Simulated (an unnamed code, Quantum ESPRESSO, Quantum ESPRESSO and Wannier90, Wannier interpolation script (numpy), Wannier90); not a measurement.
# NaBi: intrinsic spin Hall effect

How well does NaBi turn a charge current into a spin current?

Program: Quantum ESPRESSO and Wannier90. Level of theory: PBE, plane waves, spinors with spin–orbit coupling; Wannier interpolation. Results are calculated unless marked as measured.

## Step 1: The starting structure

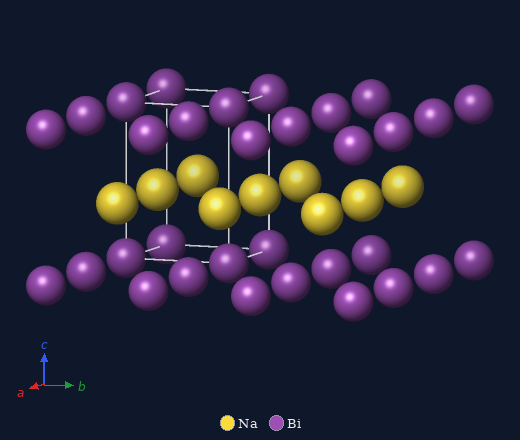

The starting structure, seen slightly off an axis (sodium yellow, bismuth purple). 3×3×1 cells are drawn. Some periodic images of atoms are drawn too.

The cell is taken from the Materials Project. The cell comes from a database of computed structures and need not be a phase that has been made.

## Step 2: SCF on spinors

A spin Hall current needs spin–orbit coupling here, so the states are spinors from the start. The run fixes the density and the energy scale for the windows of the Wannier step.

Input file scf.in:

```
&control
  calculation = 'scf', prefix = 'w', outdir = './tmp', pseudo_dir = './pseudo'
/
&system
  ibrav = 0, nat = 2, ntyp = 2
  ecutwfc = 75
  occupations = 'smearing', smearing = 'gauss', degauss = 0.009996
  nbnd = 37
  noncolin = .true., lspinorb = .true.
/
&electrons
  conv_thr = 1e-09, mixing_beta = 0.4, mixing_mode = 'local-TF', electron_maxstep = 100
/
CELL_PARAMETERS angstrom
 3.40520362 0.00000000 0.00000000
 0.00000000 3.40520362 0.00000000
 0.00000000 0.00000000 4.86713862
ATOMIC_SPECIES
 Na 1.0 Na.upf
 Bi 1.0 Bi.upf
ATOMIC_POSITIONS crystal
 Na 0.50000000 0.50000000 0.50000000
 Bi 0.00000000 0.00000000 0.00000000
K_POINTS automatic
 6 6 5 0 0 0
```

Command:

```
OMP_NUM_THREADS=1 mpirun -n 2 pw.x -nk 2 -in scf.in > scf.out
```

The program printed:

```text
[excerpt: banner, timings and solver notes left out]
Program PWSCF v.7.5 starts
     bravais-lattice index     =            0
     lattice parameter (alat)  =       6.4349  a.u.
     unit-cell volume          =     380.8522 (a.u.)^3
     number of atoms/cell      =            2
     number of atomic types    =            2
     number of electrons       =        24.00
     number of Kohn-Sham states=           37
     kinetic-energy cutoff     =      75.0000  Ry
     charge density cutoff     =     300.0000  Ry
     scf convergence threshold =      1.0E-09
     mixing beta               =       0.4000
     number of iterations used =            8  local-TF  mixing
     Exchange-correlation= PBE
                           (   1   4   3   4   0   0   0)
     Non magnetic calculation with spin-orbit
     celldm(1)=   6.434902  celldm(2)=   0.000000  celldm(3)=   0.000000
     celldm(4)=   0.000000  celldm(5)=   0.000000  celldm(6)=   0.000000
     crystal axes: (cart. coord. in units of alat)
               a(1) = (   1.000000   0.000000   0.000000 )
               a(2) = (   0.000000   1.000000   0.000000 )
               a(3) = (   0.000000   0.000000   1.429324 )
     reciprocal axes: (cart. coord. in units 2 pi/alat)
               b(1) = (  1.000000  0.000000  0.000000 )
               b(2) = (  0.000000  1.000000  0.000000 )
               b(3) = (  0.000000  0.000000  0.699632 )
     PseudoPot. # 1 for Na read from file:
     ./pseudo/Na.upf
     Pseudo is Norm-conserving, Zval =  9.0
     Generated using ONCVPSP code by D. R. Hamann
     PseudoPot. # 2 for Bi read from file:
     ./pseudo/Bi.upf
     Pseudo is Norm-conserving + core correction, Zval = 15.0
     Generated using ONCVPSP code by D. R. Hamann
     atomic species   valence    mass     pseudopotential
     Na                9.00     1.00000     Na( 1.00)
     Bi               15.00     1.00000     Bi( 1.00)
     16 Sym. Ops., with inversion, found
   Cartesian axes
     site n.     atom                  positions (alat units)
         1        Na     tau(   1) = (   0.5000000   0.5000000   0.7146619  )
         2        Bi     tau(   2) = (   0.0000000   0.0000000   0.0000000  )
     number of k points=    30  Gaussian smearing, width (Ry)=  0.0100
                       cart. coord. in units 2pi/alat
        k(    1) = (   0.0000000   0.0000000   0.0000000), wk =   0.0055556
        k(    2) = (   0.0000000   0.0000000   0.1399263), wk =   0.0111111
[... cut ...]
   -16.1283 -16.1283 -16.0834 -16.0834 -13.1790 -13.1790 -13.1014 -13.1014
   -13.0731 -13.0731  -1.2226  -1.2226   4.5457   4.5457   6.6856   6.6856
     7.4882   7.4882  10.5844  10.5844  12.0471  12.0471  12.8149  12.8149
    15.1503  15.1503  16.9130  16.9130  19.0360
          k =-0.5000-0.5000 0.0000 (  4168 PWs)   bands (ev):
   -44.8485 -44.8485 -16.9181 -16.9181 -16.7536 -16.7536 -16.7185 -16.7185
   -16.1257 -16.1257 -16.0863 -16.0863 -13.1894 -13.1894 -13.0779 -13.0779
   -13.0748 -13.0748  -0.8197  -0.8197   4.4756   4.4756   5.8405   5.8405
     9.4522   9.4522  10.2954  10.2954  13.4906  13.4906  14.0746  14.0746
    14.3183  14.3185  14.5013  14.5013  14.6002
          k =-0.5000-0.5000 0.1399 (  4176 PWs)   bands (ev):
   -44.8485 -44.8485 -16.9185 -16.9185 -16.7548 -16.7548 -16.7202 -16.7202
   -16.1244 -16.1244 -16.0848 -16.0848 -13.1890 -13.1890 -13.0778 -13.0778
   -13.0737 -13.0737  -0.7775  -0.7775   4.5171   4.5171   5.9278   5.9278
     8.7113   8.7113  10.4731  10.4731  12.4714  12.4714  12.5947  12.5947
    14.7756  14.7756  14.9644  14.9644  16.7154
          k =-0.5000-0.5000 0.2799 (  4212 PWs)   bands (ev):
   -44.8485 -44.8485 -16.9192 -16.9192 -16.7567 -16.7567 -16.7230 -16.7230
   -16.1222 -16.1222 -16.0824 -16.0824 -13.1884 -13.1884 -13.0776 -13.0776
   -13.0718 -13.0718  -0.7063  -0.7063   4.5817   4.5817   6.0842   6.0842
     7.9220   7.9220  10.8524  10.8524  11.4776  11.4776  11.5362  11.5362
    13.6866  13.6866  17.7309  17.7309  19.4814
     the Fermi energy is     7.8709 ev
!    total energy              =    -255.26732940 Ry
     estimated scf accuracy    <          6.2E-10 Ry
     smearing contrib. (-TS)   =      -0.00104473 Ry
     internal energy E=F+TS    =    -255.26628467 Ry
     The total energy is F=E-TS. E is the sum of the following terms:
     one-electron contribution =    -118.50592708 Ry
     hartree contribution      =      69.10447352 Ry
     xc contribution           =     -56.87611497 Ry
     ewald contribution        =    -148.98871615 Ry
     convergence has been achieved in   9 iterations
     XML data file, charge density, pseudopotentials, collected wavefunctions
     Called by init_run:
     Called by electrons:
     Called by c_bands:
     Called by *egterg:
     Called by h_psi:
                                        0.00s GPU  (     654 calls)
     General routines
     Parallel routines
=------------------------------------------------------------------------------=
   JOB DONE.
=------------------------------------------------------------------------------=
=------------------------------------------------------------------------------=
   JOB DONE.
=------------------------------------------------------------------------------=
```

Elapsed: 51 s, on 2 MPI ranks of Arm Neoverse V2, shared host.

Numbers from this step:

- Fermi energy: 7.871 eV

The run, held to time reversal, converged; its Fermi energy lies at 7.87 eV on this program's zero.

## Step 3: States along a path

A path that lies mostly off the mesh serves as the test of the interpolation.

Input file bands.in:

```
&control
  calculation = 'bands', prefix = 'w', outdir = './tmp', pseudo_dir = './pseudo', verbosity = 'low'
/
&system
  ibrav = 0, nat = 2, ntyp = 2
  ecutwfc = 75
  occupations = 'smearing', smearing = 'gauss', degauss = 0.009996
  nbnd = 37
  noncolin = .true., lspinorb = .true.
/
&electrons
  conv_thr = 1e-09, mixing_beta = 0.4, mixing_mode = 'local-TF', electron_maxstep = 100, diago_full_acc = .true.
/
CELL_PARAMETERS angstrom
 3.40520362 0.00000000 0.00000000
 0.00000000 3.40520362 0.00000000
 0.00000000 0.00000000 4.86713862
ATOMIC_SPECIES
 Na 1.0 Na.upf
 Bi 1.0 Bi.upf
ATOMIC_POSITIONS crystal
 Na 0.50000000 0.50000000 0.50000000
 Bi 0.00000000 0.00000000 0.00000000
K_POINTS crystal_b
6
 0.00000000 0.00000000 0.00000000 10
 0.00000000 0.50000000 0.00000000 10
 0.50000000 0.50000000 0.00000000 10
 0.00000000 0.00000000 0.00000000 10
 0.00000000 0.00000000 0.50000000 10
 0.00000000 0.50000000 0.50000000 10
```

Command:

```
OMP_NUM_THREADS=1 mpirun -n 2 pw.x -nk 2 -in bands.in > bands.out
```

The program printed:

```text
[excerpt: banner, timings and solver notes left out]
[banner, memory and clock lines left out]
     bravais-lattice index     =            0
     lattice parameter (alat)  =       6.4349  a.u.
     unit-cell volume          =     380.8522 (a.u.)^3
     number of atoms/cell      =            2
     number of atomic types    =            2
     number of electrons       =        24.00
     number of Kohn-Sham states=           37
     kinetic-energy cutoff     =      75.0000  Ry
     charge density cutoff     =     300.0000  Ry
     Exchange-correlation= PBE
[...]
18.0952  18.0952  18.6624  18.6624  19.0554
          k = 0.0000 0.5000 0.3498 (  4160 PWs)   bands (ev):
   -44.8506 -44.8506 -16.9077 -16.9077 -16.7396 -16.7396 -16.7086 -16.7086
   -16.1531 -16.1531 -16.0845 -16.0845 -13.2005 -13.2005 -13.1269 -13.1269
   -13.0690 -13.0690  -2.2193  -2.2193   3.6901   3.6901   5.7760   5.7760
     9.1401   9.1401  12.3713  12.3713  16.3192  16.3192  17.1941  17.1941
    17.7710  17.7710  18.9787  18.9787  19.2298
     XML data file, pseudopotentials, collected wavefunctions
                                        0.00s GPU  (    1065 calls)
                                        0.00s GPU  (    1065 calls)
```

Wall time 66 s (2 MPI ranks); 2.2 min of CPU time.

## Step 4: States on the Wannier mesh

This interface needs every point of a uniform mesh, without symmetry, and many empty states for the outer window.

Input file nscf.in:

```
&control
  calculation = 'nscf', prefix = 'w', outdir = './tmp', pseudo_dir = './pseudo', verbosity = 'low'
/
&system
  ibrav = 0, nat = 2, ntyp = 2
  ecutwfc = 75
  occupations = 'smearing', smearing = 'gauss', degauss = 0.009996
  nbnd = 52
  noncolin = .true., lspinorb = .true.
  nosym = .true., noinv = .true.
/
&electrons
  conv_thr = 1e-09, mixing_beta = 0.4, mixing_mode = 'local-TF', electron_maxstep = 100, diago_full_acc = .true.
/
CELL_PARAMETERS angstrom
 3.40520362 0.00000000 0.00000000
 0.00000000 3.40520362 0.00000000
 0.00000000 0.00000000 4.86713862
ATOMIC_SPECIES
 Na 1.0 Na.upf
 Bi 1.0 Bi.upf
ATOMIC_POSITIONS crystal
 Na 0.50000000 0.50000000 0.50000000
 Bi 0.00000000 0.00000000 0.00000000
K_POINTS crystal
48
 0.0000000000 0.0000000000 0.0000000000 0.02083333
 0.0000000000 0.0000000000 0.3333333333 0.02083333
 0.0000000000 0.0000000000 0.6666666667 0.02083333
 ... (the rest of the uniform mesh)
```

Command:

```
OMP_NUM_THREADS=1 mpirun -n 2 pw.x -nk 2 -in nscf.in > nscf.out
```

The program printed:

```text
[excerpt: banner, timings and solver notes left out]
[banner, memory and clock lines left out]
     bravais-lattice index     =            0
     lattice parameter (alat)  =       6.4349  a.u.
     unit-cell volume          =     380.8522 (a.u.)^3
     number of atoms/cell      =            2
     number of atomic types    =            2
     number of electrons       =        24.00
     number of Kohn-Sham states=           52
     kinetic-energy cutoff     =      75.0000  Ry
     charge density cutoff     =     300.0000  Ry
[...]
-13.0967 -13.0967  -2.5559  -2.5559   5.1549   5.1549   6.8357   6.8357
     7.7708   7.7708  12.6549  12.6549  13.0993  13.0993  14.1283  14.1283
    15.7028  15.7028  19.2949  19.2949  19.5732  19.5732  20.1393  20.1393
    21.6069  21.6069  21.7931  21.7931  22.2862  22.2862  24.7786  24.7786
    25.4002  25.4002  26.0942  26.0942
     the Fermi energy is     7.6978 ev
     (compare with:     7.8709 eV, computed in scf)
     XML data file, pseudopotentials, collected wavefunctions
                                        0.00s GPU  (    1125 calls)
                                        0.00s GPU  (    1125 calls)
```

It took 99 s on 2 MPI ranks.

## Step 5: The interface to Wannier90

Overlaps between neighbouring points give spreads and the position operator; the spin matrices serve the spin current.

Input file pw2wan.in:

```
&inputpp
  outdir = './tmp', prefix = 'w', seedname = 'w'
  write_mmn = .true., write_amn = .true., write_spn = .true., spn_formatted = .true.
/
```

Command:

```
OMP_NUM_THREADS=1 mpirun -n 2 pw2wannier90.x -in pw2wan.in > pw2wannier90.out
```

The program printed:

```text
[excerpt: banner, timings and solver notes left out]
[banner, memory and clock lines left out]
     Reading nscf_save data
     ./tmp/w.save/
     IMPORTANT: XC functional enforced from input :
     Exchange-correlation= PBE
                           (   1   4   3   4   0   0   0)
     Any further DFT definition will be discarded
     Please, verify this is what you really want
     Reading collected, re-writing distributed wavefunctions
      Spin CASE ( non-collinear )
  Wannier mode is: standalone
  -----------------
  *** Reading nnkp
  -----------------
[...]
0.500000    0.500000    0.714662  1  1  1    1.000000
[... cut ...]
  *** Compute  A projections
  Number of local k points =       48
  AMN calculated
  ---------------
  *** Compute  M
  ---------------
  Number of local k points =       48
  MMN calculated
  ------------------
  *** Compute  Spin
  ------------------
  Number of local k points =       48
  SPIN calculated
  *** Orbital terms are not computed
  *** SHC terms are not computed
  ----------------
  *** Write bands
  ----------------
  *** Plot info is not printed
  *** Parity info is not printed
  ------------
  *** Stop pp
  ------------
     Internal routines:
     Internal routines:
```

Run time: 19 s. Hardware: 2 MPI ranks; 38 s of CPU time.

## Step 6: Wannier90

The subspace is chosen for smoothness across the zone with the frozen states kept; with no localisation steps the functions are the projections of the trial orbitals on that subspace.

Input file w.win:

```
num_wann = 16
num_bands = 34
exclude_bands = 1-18
dis_win_max = 25.16
dis_froz_max = 10.87
dis_num_iter = 40
dis_conv_tol = 1e-7
dis_mix_ratio = 0.8
num_iter = 0
conv_tol = 1e-6
conv_window = 4
num_print_cycles = 50
guiding_centres = true
spinors = true
spn_formatted = true
write_u_matrices = true
begin projections
f=0.500000,0.500000,0.500000:s;p
f=0.000000,0.000000,0.000000:s;p
end projections
begin unit_cell_cart
ang
 3.40520362 0.00000000 0.00000000
 0.00000000 3.40520362 0.00000000
 0.00000000 0.00000000 4.86713862
end unit_cell_cart
begin atoms_frac
Na 0.50000000 0.50000000 0.50000000
Bi 0.00000000 0.00000000 0.00000000
end atoms_frac
mp_grid = 4 4 3
begin kpoints
 0.0000000000 0.0000000000 0.0000000000
 0.0000000000 0.0000000000 0.3333333333
 0.0000000000 0.0000000000 0.6666666667
 ... (the rest of the uniform mesh)
end kpoints
```

Command:

```
OMP_NUM_THREADS=1 mpirun -n 2 wannier90.x w > wannier90.out
```

The program printed:

```text
[excerpt: banners, tables of k-points and intermediate centres left out]
                                    SYSTEM
                                    ------
                              Lattice Vectors (Ang)
                    a_1     3.405204   0.000000   0.000000
                    a_2     0.000000   3.405204   0.000000
                    a_3     0.000000   0.000000   4.867139
                   Unit Cell Volume:      56.43648  (Ang^3)
                        Reciprocal-Space Vectors (Ang^-1)
                    b_1     1.845172   0.000000   0.000000
                    b_2     0.000000   1.845172   0.000000
                    b_3     0.000000   0.000000   1.290940
 *----------------------------------------------------------------------------*
 |   Site       Fractional Coordinate          Cartesian Coordinate (Ang)     |
 +----------------------------------------------------------------------------+
 | na   1   0.50000   0.50000   0.50000   |    1.70260   1.70260   2.43357    |
 | bi   1   0.00000   0.00000   0.00000   |    0.00000   0.00000   0.00000    |
 *----------------------------------------------------------------------------*
                                ------------
                                K-POINT GRID
[... cut ...]
 Initial State
      0     0.452E+02     0.0000000000       45.2473038831       0.21  <-- CONV
 Final State
  WF centre and spread    1  (  1.702602,  1.702602,  2.433569 )     3.32646486
  WF centre and spread    2  (  1.702602,  1.702602,  2.433569 )     3.32646486
  WF centre and spread    3  (  1.702602,  1.702602,  2.433570 )     3.57326094
  WF centre and spread    4  (  1.702602,  1.702602,  2.433569 )     3.57326093
  WF centre and spread    5  (  1.702602,  1.702602,  2.433569 )     3.61360265
  WF centre and spread    6  (  1.702602,  1.702602,  2.433570 )     3.61360265
  WF centre and spread    7  (  1.702602,  1.702602,  2.433569 )     3.61360265
  WF centre and spread    8  (  1.702602,  1.702601,  2.433569 )     3.61360265
  WF centre and spread    9  (  0.000000,  0.000000,  0.000000 )     1.47665834
  WF centre and spread   10  (  0.000000, -0.000000, -0.000000 )     1.47665834
  WF centre and spread   11  ( -0.000000, -0.000000, -0.000000 )     2.48095040
  WF centre and spread   12  ( -0.000000,  0.000000,  0.000000 )     2.48095040
  WF centre and spread   13  ( -0.000000, -0.000000,  0.000000 )     2.26955605
  WF centre and spread   14  ( -0.000000,  0.000000,  0.000000 )     2.26955605
  WF centre and spread   15  ( -0.000000, -0.000000, -0.000000 )     2.26955605
  WF centre and spread   16  ( -0.000000,  0.000000, -0.000000 )     2.26955605
  Sum of centres and spreads ( 13.620815, 13.620814, 19.468554 )    45.24730387
         Spreads (Ang^2)       Omega I      =    28.416732502
        ================       Omega D      =     0.006937390
                               Omega OD     =    16.823633991
    Final Spread (Ang^2)       Omega Total  =    45.247303883
 Writing checkpoint file w.chk... done
 *---------------------------------------------------------------------------*
 |                               PLOTTING                                    |
 *---------------------------------------------------------------------------*
 *===========================================================================*
 *===========================================================================*
 All done: wannier90 exiting
```

Wannier90's subspace iteration was stopped at its cap, which is common practice; the check of the interpolation is the first test of the model.

Read from the output:

```yaml
gauge_invariant_spread: 28.42 Å²
diagonal_spread: 0.006937 Å²
off_diagonal_spread: 16.82 Å²
total_spread: 45.25 Å²
```

(Part 1 of 2 ends here.)

[Logs and program files are shortened in this print: banners, set-up blocks, solver, clock and traceback lines can be left out without a mark of their own.]

[Logs are printed without paths, hosts, clocks, repeated set-up lines and the standing remarks that a program may print on its own settings, such as how far it seeks lower states.]

[Hosts, paths, dates, database ids (printed as entryN), source tags and the programs' standing remarks are cut or masked in the printed files.]

[Where a cell is said to come from a database of computed structures, the database is the Materials Project.]

[Lattice constants of own cells that a recipe calls measured were typed without a cited source.]
